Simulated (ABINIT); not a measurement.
# Optical-spectrum calculation of CdF$_{2}$ (part 1 of 2)

System: CdF$_{2}$ (Fm-3m, 3 atoms in the cell).
Method: Kohn-Sham DFT of a periodic cell, PBE, PseudoDojo NC SR PBE v0.4.1 standard, no spin polarisation (ABINIT 10.8.3).

The structure derives from an entry of the Crystallography Open Database.

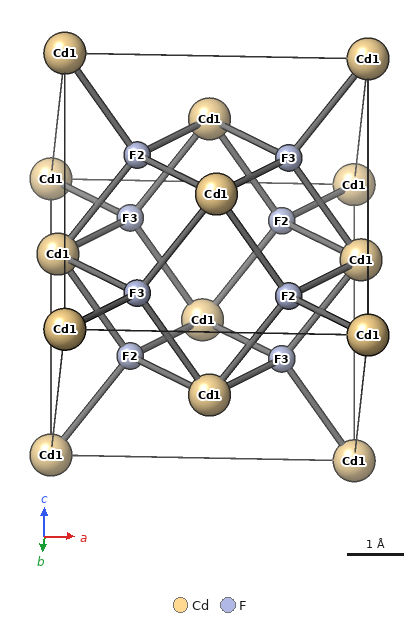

Fig. 1: The input geometry (ball-and-stick view of the cell 4 times as large as that of the calculation, set on its symmetry axes, seen at an oblique angle; atoms are numbered from 1 in the order of the input). Near neighbours in the crystal (not all of them lie inside the picture): Cd has 8 F at 2.37 Å; F has 4 Cd at 2.37 Å.

The input:
```
# Datasets
ndtset 3

# Pseudopotentials
pp_dirpath "./"
pseudos "Cd.upf, F.upf"

# Structure
acell 3*1.0
rprim
     0.0000000000     5.1760690626     5.1760690626
     5.1760690626     0.0000000000     5.1760690626
     5.1760690626     5.1760690626     0.0000000000
ntypat 2
znucl 48 9
natom 3
typat 1 2 2
chkprim 0
chksymtnons 0
tolsym 1.0e-6
xred
            0.0            0.0            0.0
            3/4            3/4            3/4
            1/4            1/4            1/4

# Plane-wave basis
ecut 1442.203471 eV
ecutsm 0.5

# k points
ngkpt 6 6 6
nshiftk 4
shiftk
     0.5000000000     0.5000000000     0.5000000000
     0.5000000000     0.0000000000     0.0000000000
     0.0000000000     0.5000000000     0.0000000000
     0.0000000000     0.0000000000     0.5000000000
istwfk *1

# Exchange and correlation
ixc 11

# Bands and occupations
occopt 1

# SCF cycle
nstep 80
diemac 6.0

# Output
iomode 3
prteig 0
prtebands 0

# Dataset 1: ground state
nband1 17
tolvrs1 1.0e-12
prtden1 1
prtwf1 0
kptopt1 1

# Dataset 2: empty bands at fixed density
iscf2 -2
getden2 1
nband2 27
nbdbuf2 4
tolwfr2 1.0e-12
nstep2 120
prtden2 0
kptopt2 1

# Dataset 3: wave functions and velocity matrix elements in the full zone
optdriver3 8
wfk_task3 "wfk_optics_fullbz"
getwfk3 2
nband3 23
kptopt3 1
prtevk3 1
inclvkb3 2
```

File optic.abi:
```
&FILES
 ddkfile_1 = 'runo_DS3_1_EVK.nc',
 ddkfile_2 = 'runo_DS3_2_EVK.nc',
 ddkfile_3 = 'runo_DS3_3_EVK.nc',
 wfkfile = 'runo_DS3_WFK.nc'
/
&PARAMETERS
 broadening = 0.007350,
 domega = 0.002,
 maxomega = 0.8,
 scissor = 0.000000,
 tolerance = 0.002
/
&COMPUTATIONS
 num_lin_comp = 1,
 lin_comp = 11,
 num_nonlin_comp = 0
/
```

Command:
```bash
abinit run.abi > log 2>&1
optic optic.abi > optic.log 2>&1
```

What the program printed:
```
.Version 10.8.3 of ABINIT
 DATASET    1 : space group Fm -3 m (#225); Bravais cF (face-center cubic)
================================================================================
 Values of the parameters that define the memory need for DATASET  1.
     intxc =       0    ionmov =       0      iscf =       7    lmnmax =       6
     lnmax =       6     mgfft =      48  mpssoang =       3    mqgrid =    3001
     natom =       3  nloc_mem =       1    nspden =       1   nspinor =       1
    nsppol =       1      nsym =      48    n1xccc =    2501    ntypat =       2
    occopt =       1   xclevel =       2
       mpw =        5129          nfft =      110592          nkpt =          28
================================================================================
================================================================================

 DATASET    2 : space group Fm -3 m (#225); Bravais cF (face-center cubic)
================================================================================
 Values of the parameters that define the memory need for DATASET  2.
     intxc =       0    ionmov =       0      iscf =      -2    lmnmax =       6
     lnmax =       6     mgfft =      48  mpssoang =       3    mqgrid =    3001
     natom =       3  nloc_mem =       1    nspden =       1   nspinor =       1
    nsppol =       1      nsym =      48    n1xccc =    2501    ntypat =       2
    occopt =       1   xclevel =       2
       mpw =        5129          nfft =      110592          nkpt =          28
================================================================================
================================================================================

 DATASET    3 : space group Fm -3 m (#225); Bravais cF (face-center cubic)
================================================================================
 Values of the parameters that define the memory need for DATASET  3.
     intxc =       0    ionmov =       0      iscf =       7    lmnmax =       6
     lnmax =       6     mgfft =      48  mpssoang =       3    mqgrid =    3001
     natom =       3  nloc_mem =       1    nspden =       1   nspinor =       1
    nsppol =       1      nsym =      48    n1xccc =    2501    ntypat =       2
    occopt =       1   xclevel =       2
       mpw =        5129          nfft =      110592          nkpt =          28
================================================================================
================================================================================

--------------------------------------------------------------------------------
------------- Echo of variables that govern the present computation ------------
--------------------------------------------------------------------------------
 -outvars: echo values of preprocessed input variables --------
            acell      1.0000000000E+00  1.0000000000E+00  1.0000000000E+00 Bohr
              amu      1.12411000E+02  1.89984032E+01
          chkprim           0
      chksymtnons           0
           diemac      6.00000000E+00
             ecut      5.30000000E+01 Hartree
           ecutsm      5.00000000E-01 Hartree
           getden1          0
           getden2          1
           getden3          0
           getwfk1          0
           getwfk2          0
           getwfk3          2
             iscf1          7
             iscf2         -2
             iscf3          7
              ixc          11
           jdtset        1    2    3
         kptrlatt        6   -6    6     -6    6    6     -6   -6    6
          kptrlen      6.21128288E+01
            natom           3
            nband1         17
            nband2         27
            nband3         23
           nbdbuf1          0
           nbdbuf2          4
           nbdbuf3          0
           ndtset           3
            ngfft          48      48      48
             nkpt          28
            nstep1         80
            nstep2        120
            nstep3         80
             nsym          48
           ntypat           2
        optdriver1          0
        optdriver2          0
        optdriver3          8
           prtden1          1
           prtden2          0
           prtden3          1
        prtebands           0
           prteig           0
           prtevk1          0
           prtevk2          0
           prtevk3          1
            prtwf1          0
            prtwf2          1
            prtwf3          1
            rprim      0.0000000000E+00  5.1760690626E+00  5.1760690626E+00
                       5.1760690626E+00  0.0000000000E+00  5.1760690626E+00
                       5.1760690626E+00  5.1760690626E+00  0.0000000000E+00
           shiftk      5.00000000E-01  5.00000000E-01  5.00000000E-01
          spgroup         225
           tolsym      1.00000000E-06
           tolvrs1     1.00000000E-12
           tolvrs2     0.00000000E+00
           tolvrs3     0.00000000E+00
           tolwfr1     0.00000000E+00
           tolwfr2     1.00000000E-12
           tolwfr3     0.00000000E+00
            typat      1  2  2
         wfk_task1          0
         wfk_task2          0
         wfk_task3          7
           xangst      0.0000000000E+00  0.0000000000E+00  0.0000000000E+00
                       4.1085866822E+00  4.1085866822E+00  4.1085866822E+00
                       1.3695288941E+00  1.3695288941E+00  1.3695288941E+00
            xcart      0.0000000000E+00  0.0000000000E+00  0.0000000000E+00
                       7.7641035939E+00  7.7641035939E+00  7.7641035939E+00
                       2.5880345313E+00  2.5880345313E+00  2.5880345313E+00
             xred      0.0000000000E+00  0.0000000000E+00  0.0000000000E+00
                       7.5000000000E-01  7.5000000000E-01  7.5000000000E-01
                       2.5000000000E-01  2.5000000000E-01  2.5000000000E-01
            znucl       48.00000    9.00000

================================================================================

 chkinp: Checking input parameters for consistency, jdtset=   1.

 chkinp: Checking input parameters for consistency, jdtset=   2.

 chkinp: Checking input parameters for consistency, jdtset=   3.

================================================================================
== DATASET  1 ==================================================================

--- !DatasetInfo
iteration_state: {dtset: 1, }
dimensions: {natom: 3, nkpt: 28, mband: 17, nsppol: 1, nspinor: 1, nspden: 1, mpw: 5129, }
cutoff_energies: {ecut:  53.0, pawecutdg:  -1.0, }
electrons: {nelect:   3.40000000E+01, charge:   0.00000000E+00, occopt:   1.00000000E+00, tsmear:   1.00000000E-02, }
meta: {optdriver: 0, ionmov: 0, optcell: 0, iscf: 7, paral_kgb: 0, }
...

 Exchange-correlation functional for the present dataset will be:
  GGA: Perdew-Burke-Ernzerhof functional - ixc=11
  J.P.Perdew, K.Burke, M.Ernzerhof, PRL 77, 3865 (1996)

 Real(R)+Recip(G) space primitive vectors, cartesian coordinates (Bohr,Bohr^-1):
 R(1)=  0.0000000  5.1760691  5.1760691  G(1)= -0.0965984  0.0965984  0.0965984
 R(2)=  5.1760691  0.0000000  5.1760691  G(2)=  0.0965984 -0.0965984  0.0965984
 R(3)=  5.1760691  5.1760691  0.0000000  G(3)=  0.0965984  0.0965984 -0.0965984
 Unit cell volume ucvol=  2.7735129E+02 bohr^3
 Angles (23,13,12)=  6.00000000E+01  6.00000000E+01  6.00000000E+01 degrees

 getcut: wavevector=  0.0000  0.0000  0.0000  ngfft=  48  48  48
         ecut(hartree)=     53.000   => boxcut(ratio)=   2.00089

--- Pseudopotential description ------------------------------------------------
- pspini: atom type   1  psp file is ./Cd.upf
  48.00000  20.00000  171031                  znucl, zion, pspdat
12 -101130 2 -1 1368                          pspcod,pspxc,lmax,lloc,mmax
     nproj     2     2     2

- pspini: atom type   2  psp file is ./F.upf
   9.00000   7.00000  171031                  znucl, zion, pspdat
12 -101130 2 -1 832                           pspcod,pspxc,lmax,lloc,mmax
     nproj     2     2     1

   1.11917965E+03                                ecore*ucvol(ha*bohr**3)
--------------------------------------------------------------------------------

================================================================================

--- !BeginCycle
iteration_state: {dtset: 1, }
solver: {iscf: 7, nstep: 80, nline: 4, wfoptalg: 0, }
tolerances: {tolvrs: 1.00E-12, }
...

     iter   Etot(hartree)      deltaE(h)  residm     vres2
 ETOT  1  -220.45740079517    -2.205E+02 3.281E+00 1.039E+04
 ETOT  2  -222.10087105742    -1.643E+00 7.072E-01 2.128E+04
 ETOT  3  -224.30081830035    -2.200E+00 3.730E-01 2.295E+03
 ETOT  4  -224.55141903908    -2.506E-01 3.756E-01 1.324E+03
 ETOT  5  -224.63313541254    -8.172E-02 2.466E-02 8.198E+02
 ETOT  6  -224.69161696174    -5.848E-02 1.936E-03 2.640E+02
 ETOT  7  -224.70681968429    -1.520E-02 2.966E-04 7.358E+01
 ETOT  8  -224.71264064815    -5.821E-03 7.736E-05 2.208E+01
 ETOT  9  -224.71447178858    -1.831E-03 9.900E-05 1.215E-01
 ETOT 10  -224.71448594722    -1.416E-05 5.330E-06 9.094E-03
 ETOT 11  -224.71448622958    -2.824E-07 3.557E-08 6.004E-03
 ETOT 12  -224.71448688268    -6.531E-07 3.399E-08 1.025E-04
 ETOT 13  -224.71448690267    -1.999E-08 2.885E-09 7.826E-07
 ETOT 14  -224.71448690298    -3.093E-10 3.038E-10 6.108E-07
 ETOT 15  -224.71448690309    -1.146E-10 7.748E-11 1.183E-08
 ETOT 16  -224.71448690311    -2.143E-11 1.077E-11 1.876E-09
 ETOT 17  -224.71448690311     9.948E-13 3.482E-12 6.349E-10
 ETOT 18  -224.71448690311     1.194E-12 3.675E-13 3.071E-12
 ETOT 19  -224.71448690311     6.395E-12 1.509E-13 4.203E-12
 ETOT 20  -224.71448690311    -8.441E-12 1.484E-14 5.315E-14

 At SCF step   20       vres2   =  5.31E-14 < tolvrs=  1.00E-12 =>converged.

 Cartesian components of stress tensor (hartree/bohr^3)
  sigma(1 1)= -4.09075182E-09  sigma(3 2)=  0.00000000E+00
  sigma(2 2)= -4.09075181E-09  sigma(3 1)=  0.00000000E+00
  sigma(3 3)= -4.09075182E-09  sigma(2 1)=  0.00000000E+00
```

Run time: the ABINIT run behind this (3 atoms in its input) took 5.1 min of wall time on one thread of Arm Neoverse V2. The host was shared, so the time is rough.
